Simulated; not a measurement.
# How the atoms of ZnO vibrate

Zincite (ZnO), hexagonal, space group P6₃mc (No. 186), a = 3.279 Å and c = 5.294 Å. Drawn are three of the zone-centre modes. The arrows give direction and relative size of each atom's displacement. Modes computed with PBE by linear response, at the computed lattice constants.

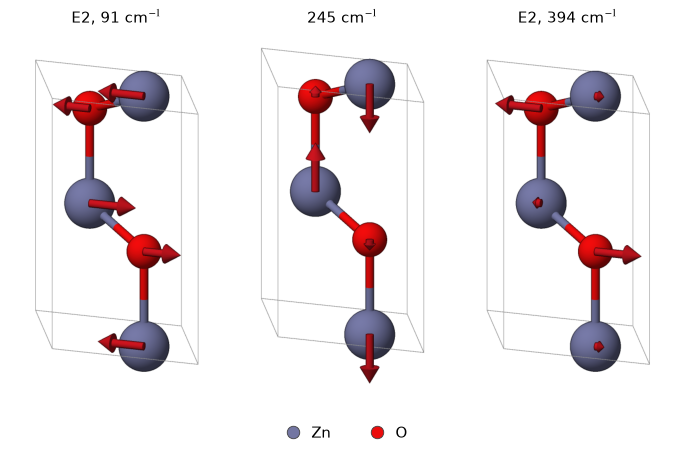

The E2 mode at 91 cm⁻¹ is twofold, so the motion can also point elsewhere; in it Zn has 86 % of the kinetic energy. The mode at 245 cm⁻¹: Zn has 99 % of the kinetic energy. The E2 mode at 394 cm⁻¹ is twofold, so the motion can also point elsewhere; in it O has 86 % of the kinetic energy.

Cost of the run (DFPT phonons, PBE, ZnO, 4 atoms, k-mesh 9×9×6, cutoff 420 eV): 6.2 s of wall time on 8 threads of Intel Xeon 6975P-C (Granite Rapids), shared host.
